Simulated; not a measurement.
# ZrO₂: Seebeck coefficient, conductivity and power factor with electrons

ZrO₂, cubic, space group Fm3̄m (No. 225); a = 5.064 Å, at 300 K. Bands from the unnamed code (PBEsol, 18 × 18 × 18 k-points) were interpolated to a fine mesh. The Boltzmann equation is solved for rigid bands with a constant relaxation time τ.

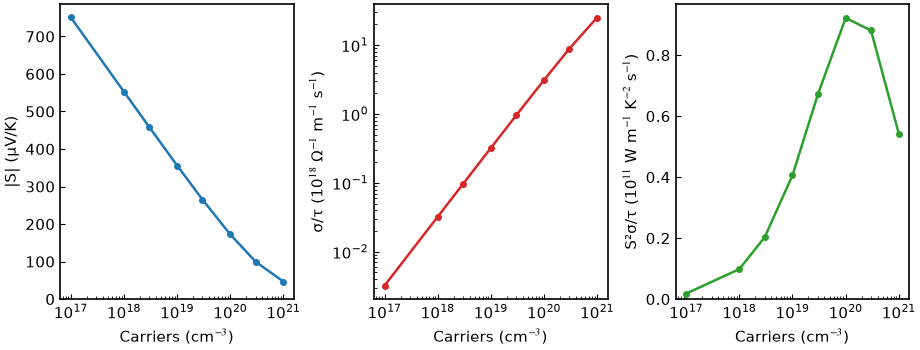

More electrons conduct better but lower |S|; S²σ weighs the two. Of the dopings shown, 10²⁰ cm⁻³ gives the largest S²σ/τ, 9.22 × 10¹⁰ W m⁻¹ K⁻² s⁻¹, with |S| = 172 µV/K. To turn this into a power factor one needs τ, which these bands don't give: with τ = 10 fs it would be 9.2 µW cm⁻¹ K⁻². Whether the crystal can be doped that far is another question. Spin–orbit coupling is left out. Pure ZrO₂ takes this form only at high temperature.

Values given without a source come from calculations.

Measured cost of this study's runs, whether or not they are used above (unnamed code, PBEsol, ZrO2, 3 atoms, k-mesh 6×6×6, cutoff 600 eV), all on 8 threads of Arm Neoverse V1, shared host:

| run | dense mesh | runs | wall time |
| --- | --- | --- | --- |
| SCF | – | 1 | 0.9 s |
| cell relaxation | – | 2 | 0.71 to 1.1 s each |
| SCF, dense-mesh levels and bands, from a saved state | 18×18×18 | 1 | 1.4 s |
| SCF and states at listed k-points, from a saved state | – | 3 | 0.58 to 1.6 s each |

Each time is that of one step. Some steps read the files of earlier runs, which need not all be listed here.
